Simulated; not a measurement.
# C3H10FInSi: single points with varied inputs

How do the results and run time of C3H10FInSi respond when the settings are drawn wide?

Computed with an electronic-structure code, Gaussian basis. Level: the settings change from run to run.

**1. The relaxed structure**

An earlier PBE0-D4 in a triple-zeta def2 set relaxation fixed the geometry. In takes a core potential in def2 sets; no spin-orbit term is included.

SMILES `CC(F)[SiH2][CH2][InH2]`, 16 atoms, charge 0, spin multiplicity 1.

Atoms are counted from 1 here; the program's logs count them from 0.

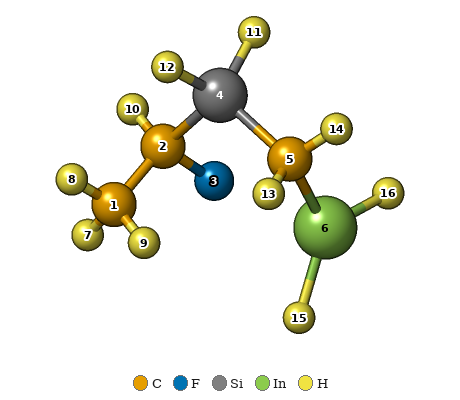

The geometry (carbon amber, fluorine blue, silicon grey, indium green, hydrogen yellow); atoms are numbered from 1 in the order of the file.

**2. BHLYP/STO-3G**

in.yaml

```yaml
crystal:
  periodic: [false, false, false]
  atoms:
    - {symbol: C, position_ang: [-0.618048, -1.555833, -1.120290]}
    - {symbol: C, position_ang: [-0.605518, -1.126407, 0.321970]}
    - {symbol: F, position_ang: [-1.576695, -0.071046, 0.470728]}
    - {symbol: Si, position_ang: [1.052513, -0.404140, 0.948507]}
    - {symbol: C, position_ang: [1.273763, 1.242905, 0.146034]}
    - {symbol: In, position_ang: [-0.683599, 2.205261, -0.014980]}
    - {symbol: H, position_ang: [-1.620443, -1.855806, -1.434716]}
    - {symbol: H, position_ang: [0.051498, -2.410268, -1.247048]}
    - {symbol: H, position_ang: [-0.274191, -0.756013, -1.781055]}
    - {symbol: H, position_ang: [-0.977205, -1.925617, 0.968615]}
    - {symbol: H, position_ang: [0.941755, -0.270909, 2.426755]}
    - {symbol: H, position_ang: [2.087025, -1.435929, 0.642426]}
    - {symbol: H, position_ang: [1.704876, 1.152657, -0.853348]}
    - {symbol: H, position_ang: [1.931105, 1.870081, 0.753198]}
    - {symbol: H, position_ang: [-1.356920, 2.343415, -1.597981]}
    - {symbol: H, position_ang: [-1.329935, 2.997669, 1.371184]}
basis:
  gaussian: {orbitals: STO-3G}
hamiltonian: {xc: {name: BHLYP}}
```

Command:

```bash
dft run in.yaml --threads 2 --pin off --events-out ev --progress --plain --max-ram 31744MiB --backend cpu
```

What it wrote:

```text
Functional definition: BHLYP
  name "BHLYP"
  cite "Becke, J. Chem. Phys. 98, 1372 (1993) doi:10.1063/1.464304"
  cite "Becke, Phys. Rev. A 38, 3098 (1988) doi:10.1103/PhysRevA.38.3098"
  cite "Lee, Yang & Parr, Phys. Rev. B 37, 785 (1988) doi:10.1103/PhysRevB.37.785"
  parameter a = 0.5
  exchange = (1 - a)*b88_x + a*exact_x
  correlation = lyp_c
897 factors; integrals over basis functions are off by at most 1.0e-4 eV
mean field evaluation 1: about -168394.4264 eV, gradient 2.0e1 eV
mean field evaluation 2: about -168395.4791 eV, gradient 1.2e1 eV
mean field evaluation 4: about -168395.9345 eV, gradient 4.3e-1 eV
mean field evaluation 8: about -168395.9371 eV, gradient 4.0e-2 eV
mean field -168395.93714964 eV, -6188.4365473835 hartree, gradient 1.1e-5 eV, S^2 0.000000; 0 other end points of the search recorded, 0 dependent functions left out
reference -168395.93730942 eV, -6188.4365532552 hartree; 50, 50 occupied and 16, 16 virtual orbitals, 897 factors
Total energy: -168395.93730942 eV, -6188.4365532552 hartree
```

Wall time 1.7 s (2 threads of AMD EPYC 7R13, shared host).

**3. CCSD(T)/def2-TZVP**

Options: atoms shaken by 0.03 Å, correlated electrons set to outside_noble_gas, 4 DIIS vectors.

in.yaml

```yaml
crystal:
  periodic: [false, false, false]
  atoms:
    - {symbol: C, position_ang: [-0.648780, -1.533010, -1.165258]}
    - {symbol: C, position_ang: [-0.589447, -1.106287, 0.331210]}
    - {symbol: F, position_ang: [-1.594315, -0.114996, 0.495332]}
    - {symbol: Si, position_ang: [1.077161, -0.391185, 0.901294]}
    - {symbol: C, position_ang: [1.283308, 1.283395, 0.143228]}
    - {symbol: In, position_ang: [-0.682100, 2.183082, -0.022991]}
    - {symbol: H, position_ang: [-1.631018, -1.786779, -1.406116]}
    - {symbol: H, position_ang: [0.048051, -2.368359, -1.241571]}
    - {symbol: H, position_ang: [-0.285834, -0.794846, -1.754157]}
    - {symbol: H, position_ang: [-0.961620, -1.890441, 0.952745]}
    - {symbol: H, position_ang: [0.935145, -0.287370, 2.474108]}
    - {symbol: H, position_ang: [2.071396, -1.487749, 0.689559]}
    - {symbol: H, position_ang: [1.728127, 1.202634, -0.861788]}
    - {symbol: H, position_ang: [1.906194, 1.938816, 0.758499]}
    - {symbol: H, position_ang: [-1.353660, 2.351352, -1.605688]}
    - {symbol: H, position_ang: [-1.254657, 2.982171, 1.349389]}
basis:
  gaussian: {orbitals: def2-TZVP}
hamiltonian: {xc: {name: HF}}
correlation: {method: ccsd_t, electrons: outside_noble_gas, diis_vectors: 4}
```

Command:

```bash
dft run in.yaml --threads 2 --pin off --events-out ev --progress --plain --max-ram 31744MiB --backend cuda --devices 0, --max-vram 18GiB
```

What it wrote:

```text
Functional definition: HF
  name "HF"
  cite "Fock, Z. Phys. 61, 126 (1930) doi:10.1007/BF01340294"
  parent pbe
  exchange = exact_x
  correlation = 0
2008 factors; integrals over basis functions are off by at most 1.2e-3 eV
mean field evaluation 1: about -18963.3824 eV, gradient 4.1e1 eV
mean field evaluation 2: about -18963.5790 eV, gradient 4.1e1 eV
mean field evaluation 4: about -18968.1275 eV, gradient 4.7e0 eV
mean field evaluation 8: about -18968.2072 eV, gradient 2.8e-1 eV
mean field evaluation 16: about -18963.3827 eV, gradient 4.1e1 eV
mean field -18968.20760059 eV, -697.0687722090 hartree, gradient 1.6e-6 eV, S^2 0.000000; 0 other end points of the search recorded, 0 dependent functions left out
18 core orbitals not correlated, not the lowest: weight in the atoms' cores, before any rotation towards them, 0.922 or more for the frozen orbitals, at most 0.077 for the correlated occupied ones
reference -18968.20760059 eV, -697.0687722090 hartree; 18, 18 occupied and 235, 235 virtual orbitals, 2008 factors
second order -25.76052240 eV of doubles, -0.00000000 eV of singles
cycle   1  -26.77423486 eV  change    -1.0e0 eV  update   1.1e-1
cycle   2  -27.47836849 eV  change   -7.0e-1 eV  update   3.5e-2
cycle   3  -27.62206528 eV  change   -1.4e-1 eV  update   1.7e-2
cycle   4  -27.61360089 eV  change    8.5e-3 eV  update   4.0e-3
cycle   5  -27.61159254 eV  change    2.0e-3 eV  update   1.6e-3
cycle   6  -27.61175847 eV  change   -1.7e-4 eV  update   4.6e-4
cycle   7  -27.61128353 eV  change    4.7e-4 eV  update   1.8e-4
cycle   8  -27.61149711 eV  change   -2.1e-4 eV  update   7.1e-5
cycle   9  -27.61153445 eV  change   -3.7e-5 eV  update   2.7e-5
cycle  10  -27.61156581 eV  change   -3.1e-5 eV  update   1.1e-5
cycle  11  -27.61158369 eV  change   -1.8e-5 eV  update   4.9e-6
perturbative correction -0.99378371 eV, -0.0365208777 hartree
Total energy: -18996.81296799 eV, -698.1200000715 hartree
```

Wall time 3.7 s (1 × H100 (card shared with other runs) with 2 threads of AMD EPYC 7R13, shared host); peak host memory 0.85 GiB.

T1 0.012.

**4. BCCD(T)/ANO-RCC-VTZP**

Options: atoms shaken by 0.15 Å, high accuracy.

in.yaml

```yaml
crystal:
  periodic: [false, false, false]
  atoms:
    - {symbol: C, position_ang: [-0.473764, -1.658897, -1.221077]}
    - {symbol: C, position_ang: [-0.541648, -1.330544, 0.378963]}
    - {symbol: F, position_ang: [-1.309261, -0.178258, 0.394101]}
    - {symbol: Si, position_ang: [0.944680, -0.524433, 1.100509]}
    - {symbol: C, position_ang: [1.226824, 1.100392, 0.458506]}
    - {symbol: In, position_ang: [-0.822907, 2.228969, -0.227570]}
    - {symbol: H, position_ang: [-1.352592, -1.892788, -1.318094]}
    - {symbol: H, position_ang: [0.321183, -2.158797, -0.849456]}
    - {symbol: H, position_ang: [-0.226313, -0.945200, -1.649054]}
    - {symbol: H, position_ang: [-1.069506, -2.137726, 0.577461]}
    - {symbol: H, position_ang: [1.046603, -0.350085, 2.618097]}
    - {symbol: H, position_ang: [2.162195, -1.512415, 0.761877]}
    - {symbol: H, position_ang: [1.662979, 0.996530, -0.787997]}
    - {symbol: H, position_ang: [1.945245, 1.861845, 0.971763]}
    - {symbol: H, position_ang: [-1.475451, 2.046457, -1.645570]}
    - {symbol: H, position_ang: [-1.460019, 3.089437, 1.352796]}
basis:
  gaussian: {orbitals: ANO-RCC-VTZP}
hamiltonian: {xc: {name: HF}}
correlation: {method: bccd_t}
accuracy: high
```

Launched as before.

What it wrote:

```text
Functional definition: HF
  name "HF"
  cite "Fock, Z. Phys. 61, 126 (1930) doi:10.1007/BF01340294"
  parent pbe
  exchange = exact_x
  correlation = 0
6945 factors; integrals over basis functions are off by at most 4.8e-9 eV
mean field evaluation 1: about -173782.3269 eV, gradient 4.4e1 eV
mean field evaluation 2: about -173782.4924 eV, gradient 4.4e1 eV
mean field evaluation 4: about -173787.7734 eV, gradient 5.2e0 eV
mean field evaluation 8: about -173787.8769 eV, gradient 3.9e-1 eV
mean field evaluation 16: about -173787.8778 eV, gradient 1.4e-8 eV
mean field -173787.87782848 eV, -6386.5867125421 hartree, gradient 1.4e-8 eV, S^2 0.000000; 0 other end points of the search recorded, 0 dependent functions left out
27 core orbitals not correlated: weight in the atoms' cores, before any rotation towards them, 1.000 or more for the frozen orbitals, at most 0.000 for the correlated occupied ones
reference -173787.87782848 eV, -6386.5867125421 hartree; 23, 23 occupied and 312, 312 virtual orbitals, 6945 factors
second order -38.66097002 eV of doubles, -0.00000000 eV of singles
cycle   1  -38.31192048 eV  change    3.5e-1 eV  update   1.4e-1
cycle   2  -39.20378583 eV  change   -8.9e-1 eV  update   4.2e-2
cycle   3  -39.37551055 eV  change   -1.7e-1 eV  update   2.3e-2
cycle   4  -39.34570502 eV  change    3.0e-2 eV  update   7.1e-3
cycle   5  -39.32923499 eV  change    1.6e-2 eV  update   2.6e-3
cycle   6  -39.33112698 eV  change   -1.9e-3 eV  update   9.0e-4
cycle   7  -39.33111094 eV  change    1.6e-5 eV  update   3.5e-4
cycle   8  -39.33074009 eV  change    3.7e-4 eV  update   1.5e-4
cycle   9  -39.33080419 eV  change   -6.4e-5 eV  update   7.2e-5
cycle  10  -39.33087087 eV  change   -6.7e-5 eV  update   3.0e-5
cycle  11  -39.33083009 eV  change    4.1e-5 eV  update   1.2e-5
cycle  12  -39.33084998 eV  change   -2.0e-5 eV  update   5.1e-6
cycle  13  -39.33084994 eV  change    4.3e-8 eV  update   2.0e-6
cycle  14  -39.33085029 eV  change   -3.5e-7 eV  update   8.8e-7
cycle  15  -39.33085141 eV  change   -1.1e-6 eV  update   3.6e-7
cycle  16  -39.33085154 eV  change   -1.3e-7 eV  update   1.4e-7
cycle  17  -39.33083586 eV  change    1.6e-5 eV  update   4.0e-7
cycle  18  -39.33083598 eV  change   -1.2e-7 eV  update   1.0e-7
cycle  19  -39.33083546 eV  change    5.2e-7 eV  update   4.4e-8
cycle  20  -39.33083532 eV  change    1.4e-7 eV  update   1.6e-8
cycle  21  -39.33083534 eV  change   -1.8e-8 eV  update   5.8e-9
cycle  22  -39.33083535 eV  change   -1.1e-8 eV  update   2.3e-9
cycle  23  -39.33083535 eV  change   5.2e-10 eV  update   1.1e-9
perturbative correction -1.55935913 eV, -0.0573053909 hartree
Total energy: -173828.76802296 eV, -6388.0893994728 hartree
Relativity: scalar
```

Wall time 3.8 min (1 × H100 (card shared with other runs) with 2 threads of AMD EPYC 7R13, shared host); peak host memory 4.4 GiB.

**5. revPBE/def2-TZVPP**

Options: charge -1, multiplicity 2, restricted open-shell orbitals, atoms shaken by 0.15 Å, D3(BJ) with three-body dispersion.

in.yaml

```yaml
crystal:
  periodic: [false, false, false]
  atoms:
    - {symbol: C, position_ang: [-0.790789, -1.547449, -0.795859]}
    - {symbol: C, position_ang: [-0.469333, -1.160628, 0.604955]}
    - {symbol: F, position_ang: [-1.693404, -0.161096, 0.513669]}
    - {symbol: Si, position_ang: [0.886825, -0.431927, 0.811940]}
    - {symbol: C, position_ang: [1.271541, 1.409687, 0.184434]}
    - {symbol: In, position_ang: [-0.973190, 2.338555, -0.030749]}
    - {symbol: H, position_ang: [-1.778623, -2.096204, -1.499592]}
    - {symbol: H, position_ang: [-0.215945, -2.302241, -1.119096]}
    - {symbol: H, position_ang: [-0.579518, -0.812464, -1.749690]}
    - {symbol: H, position_ang: [-0.918908, -2.115074, 0.981444]}
    - {symbol: H, position_ang: [0.861625, -0.314631, 2.616821]}
    - {symbol: H, position_ang: [2.072942, -1.721989, 0.633444]}
    - {symbol: H, position_ang: [1.779841, 1.234159, -0.915765]}
    - {symbol: H, position_ang: [1.637541, 1.722356, 0.794207]}
    - {symbol: H, position_ang: [-1.194902, 2.454172, -1.513033]}
    - {symbol: H, position_ang: [-1.440373, 2.700553, 1.601745]}
basis:
  gaussian: {orbitals: def2-TZVPP}
total_charge: -1
magnetization: {spin_polarized: false, initial_magnetization: 1}
hamiltonian: {xc: {name: revPBE}, dispersion: d3bjatm}
output: {forces: true}
```

Launched as before.

What it wrote:

```text
Functional definition: revPBE
  name "revPBE"
  cite "Zhang & Yang, Phys. Rev. Lett. 80, 890 (1998) doi:10.1103/PhysRevLett.80.890"
  cite "Perdew, Burke & Ernzerhof, Phys. Rev. Lett. 77, 3865 (1996) doi:10.1103/PhysRevLett.77.3865"
  parameter kappa = 1.245
  parameter beta = 0.06672455060314922
  exchange = pbe_x(kappa = kappa, mu = beta*pi^2/3)
  correlation = pbe_c(beta = beta)
1962 factors; their error is unknown
mean field evaluation 1: about -19011.9505 eV, gradient 9.2e1 eV
mean field evaluation 2: about -18894.4457 eV, gradient 1.8e2 eV
mean field evaluation 4: about -19029.7552 eV, gradient 3.0e1 eV
mean field evaluation 8: about -19032.6931 eV, gradient 2.0e0 eV
mean field evaluation 16: about -19032.6591 eV, gradient 2.5e-2 eV
mean field evaluation 32: about -19031.1357 eV, gradient 8.7e0 eV
mean field evaluation 64: about -19002.4596 eV, gradient 7.8e1 eV
mean field -19032.65913052 eV, -699.4373222468 hartree, gradient 8.9e-5 eV, S^2 0.750000; 7 other end points of the search recorded, 0 dependent functions left out
the calculation of the forces begins
reference -19032.65921728 eV, -699.4373254353 hartree; 37, 36 occupied and 319, 320 virtual orbitals, 1962 factors
Total energy: -19033.63203707 eV, -699.4730759033 hartree
Atom 0 at    -0.790789    -1.547449    -0.795859 Å, force    -1.768068     1.139687    -7.023034 eV/Å
Atom 1 at    -0.469333    -1.160628     0.604955 Å, force   -12.051384    -6.739702    -3.562983 eV/Å
Atom 2 at    -1.693404    -0.161096     0.513669 Å, force    -1.811244     2.049558     1.592945 eV/Å
Atom 3 at     0.886825    -0.431927     0.811940 Å, force    11.431435     5.589054     4.580924 eV/Å
Atom 4 at     1.271541     1.409687     0.184434 Å, force   -14.360742   -14.367528   -24.400494 eV/Å
Atom 5 at    -0.973190     2.338555    -0.030749 Å, force     1.782434    -0.696078     4.261618 eV/Å
Atom 6 at    -1.778623    -2.096204    -1.499592 Å, force     0.918588     1.483329     2.937539 eV/Å
Atom 7 at    -0.215945    -2.302241    -1.119096 Å, force     3.138972    -3.336532    -0.838436 eV/Å
Atom 8 at    -0.579518    -0.812464    -1.749690 Å, force    -0.104315    -0.578442     2.482914 eV/Å
Atom 9 at    -0.918908    -2.115074     0.981444 Å, force     0.890737     0.833536     1.416526 eV/Å
Atom 10 at     0.861625    -0.314631     2.616821 Å, force     0.353591     0.033394    -1.871922 eV/Å
Atom 11 at     2.072942    -1.721989     0.633444 Å, force    -0.739029     1.154846    -0.006432 eV/Å
Atom 12 at     1.779841     1.234159    -0.915765 Å, force    -0.827814     0.981826     2.770007 eV/Å
Atom 13 at     1.637541     1.722356     0.794207 Å, force    14.222587    11.984570    21.798960 eV/Å
Atom 14 at    -1.194902     2.454172    -1.513033 Å, force    -0.940186     0.343701    -3.857996 eV/Å
Atom 15 at    -1.440373     2.700553     1.601745 Å, force    -0.135563     0.124781    -0.280137 eV/Å
Dipole moment:    -0.286475    -0.009652    -0.485564 e Å
```

Wall time 6 s (1 × H100 (card shared with other runs) with 2 threads of AMD EPYC 7R13, shared host); peak host memory 0.98 GiB.

Largest force 31.750 eV/Å.

**6. r2SCAN/def2-SVP**

This run has charge -1, multiplicity 2, atoms shaken by 0.15 Å, D3(BJ) with three-body dispersion.

in.yaml

```yaml
crystal:
  periodic: [false, false, false]
  atoms:
    - {symbol: C, position_ang: [-0.492599, -1.354765, -0.929069]}
    - {symbol: C, position_ang: [-0.359410, -1.320991, 0.506901]}
    - {symbol: F, position_ang: [-1.471488, -0.084202, 0.650119]}
    - {symbol: Si, position_ang: [1.230434, -0.211037, 0.939604]}
    - {symbol: C, position_ang: [1.148780, 1.228833, 0.158549]}
    - {symbol: In, position_ang: [-0.597026, 2.007544, -0.009206]}
    - {symbol: H, position_ang: [-1.601661, -1.831626, -1.619139]}
    - {symbol: H, position_ang: [0.163580, -2.408495, -1.155726]}
    - {symbol: H, position_ang: [-0.224501, -0.704357, -1.657707]}
    - {symbol: H, position_ang: [-0.933431, -1.958601, 1.138832]}
    - {symbol: H, position_ang: [1.088927, -0.194161, 2.719296]}
    - {symbol: H, position_ang: [2.102419, -1.571817, 0.358357]}
    - {symbol: H, position_ang: [1.811633, 1.113988, -0.700822]}
    - {symbol: H, position_ang: [2.065647, 1.918943, 0.700464]}
    - {symbol: H, position_ang: [-1.194298, 2.191344, -1.344028]}
    - {symbol: H, position_ang: [-1.514318, 2.737066, 1.424769]}
basis:
  gaussian: {orbitals: def2-SVP}
total_charge: -1
magnetization: {spin_polarized: true, initial_magnetization: 1}
hamiltonian: {xc: {name: r2SCAN}, dispersion: d3bjatm}
output: {forces: true}
```

Command:

```bash
dft run in.yaml --threads 2 --pin off --events-out ev --progress --plain --max-ram 31744MiB --backend cpu
```

What it wrote:

```text
Functional definition: r2SCAN
  name "r2SCAN"
  cite "Furness, Kaplan, Ning, Perdew & Sun, J. Phys. Chem. Lett. 11, 8208 (2020) doi:10.1021/acs.jpclett.0c02405"
  cite "Furness, Kaplan, Ning, Perdew & Sun, J. Phys. Chem. Lett. 11, 9248 (2020) doi:10.1021/acs.jpclett.0c03077"
  parent r2scan
  parameter k0 = 0.174
  parameter k1 = 0.065
  parameter a1 = 4.9479
  exchange = r2scan_x(k0 = k0, k1 = k1, a1 = a1)
  correlation = r2scan_c
1714 factors; their error is unknown
mean field evaluation 1: about -19018.8608 eV, gradient 3.9e1 eV
mean field evaluation 2: about -19007.9714 eV, gradient 5.9e1 eV
mean field evaluation 4: about -19025.3000 eV, gradient 1.3e1 eV
mean field evaluation 8: about -19026.3671 eV, gradient 1.9e-1 eV
mean field evaluation 16: about -19026.2917 eV, gradient 6.9e-3 eV
mean field evaluation 32: about -19025.5902 eV, gradient 5.3e0 eV
mean field -19026.29174538 eV, -699.2033251589 hartree, gradient 2.7e-5 eV, S^2 0.757044; 5 other end points of the search recorded, 0 dependent functions left out
the calculation of the forces begins
reference -19026.29176690 eV, -699.2033259498 hartree; 37, 36 occupied and 113, 114 virtual orbitals, 1714 factors
Total energy: -19026.41807203 eV, -699.2079675778 hartree
Atom 0 at    -0.492599    -1.354765    -0.929069 Å, force    -2.234738    -9.122739    -1.621490 eV/Å
Atom 1 at    -0.359410    -1.320991     0.506901 Å, force    -0.113767     4.017285    -0.501235 eV/Å
Atom 2 at    -1.471488    -0.084202     0.650119 Å, force    -0.883152     1.161555     0.795032 eV/Å
Atom 3 at     1.230434    -0.211037     0.939604 Å, force    -0.546753    -9.178407     5.333439 eV/Å
Atom 4 at     1.148780     1.228833     0.158549 Å, force     8.309210     5.074676    -0.512530 eV/Å
Atom 5 at    -0.597026     2.007544    -0.009206 Å, force    -3.609058     2.558906     4.557323 eV/Å
Atom 6 at    -1.601661    -1.831626    -1.619139 Å, force     2.430454     1.363314     2.595186 eV/Å
Atom 7 at     0.163580    -2.408495    -1.155726 Å, force    -0.757176     2.036601    -0.224405 eV/Å
Atom 8 at    -0.224501    -0.704357    -1.657707 Å, force     1.607089     3.051313    -1.727861 eV/Å
Atom 9 at    -0.933431    -1.958601     1.138832 Å, force    -0.053033    -1.262978     0.481348 eV/Å
Atom 10 at     1.088927    -0.194161     2.719296 Å, force     0.365725     0.061333    -2.427804 eV/Å
Atom 11 at     2.102419    -1.571817     0.358357 Å, force     0.270098     1.508919     0.479598 eV/Å
Atom 12 at     1.811633     1.113988    -0.700822 Å, force    -0.472565    -0.136593    -1.126363 eV/Å
Atom 13 at     2.065647     1.918943     0.700464 Å, force    -2.558641    -1.294352    -0.781137 eV/Å
Atom 14 at    -1.194298     2.191344    -1.344028 Å, force    -2.320201     0.451018    -4.749506 eV/Å
Atom 15 at    -1.514318     2.737066     1.424769 Å, force     0.566508    -0.289850    -0.569595 eV/Å
Dipole moment:     0.333996    -0.106185    -0.366558 e Å
```

Wall time 20 s (2 threads of AMD EPYC 7R13, shared host); peak memory 0.42 GiB.

Largest force 10.630 eV/Å, ⟨S²⟩ 0.757.

[end of part 1 of 2]
